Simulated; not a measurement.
# Sb on the O site in BaZrO₃: how the atoms around it move

Sb on the O site in BaZrO₃, a crystal with space group I4/mcm: neutral, in a supercell of 80 atoms whose total spin moment was set to 1 μB. The atoms were relaxed with PBEsol.

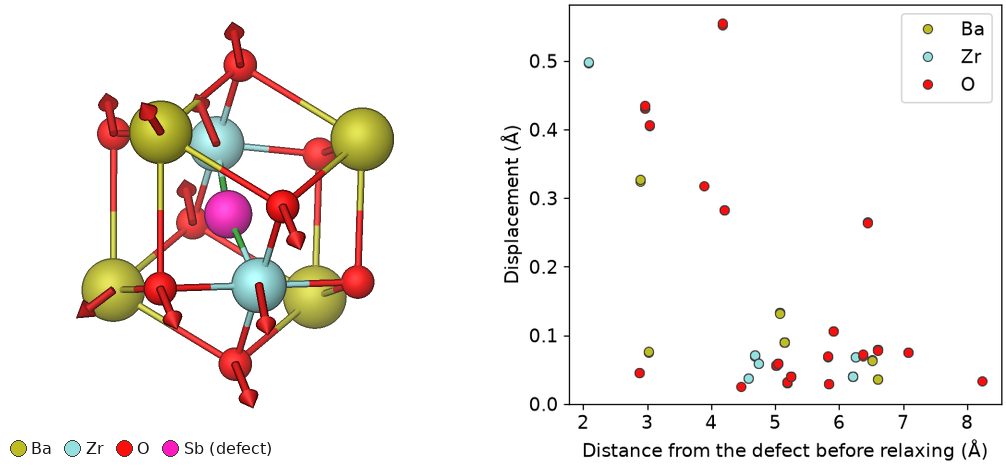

Left: the surroundings of the defect before relaxing, with arrows 3 times as long as the displacements. Right: how far each other atom moves.

The nearest neighbours of the Sb atom are two Zr. Their distance from it grows from 2.09 to 2.59 Å on average. Sb itself leaves the site's centre by 0.21 Å. The largest displacement of another atom is 0.56 Å; beyond 5.9 Å, half the shortest distance between a defect and its periodic image, no atom moves by more than 0.27 Å.

The run (relaxation of atoms, PBEsol, spin-polarised, Ba16Zr16SbO47, 80 atoms, k-mesh 1×1×1, cutoff 420 eV) took 3.3 min on 4 threads of Arm Neoverse V2, shared host.
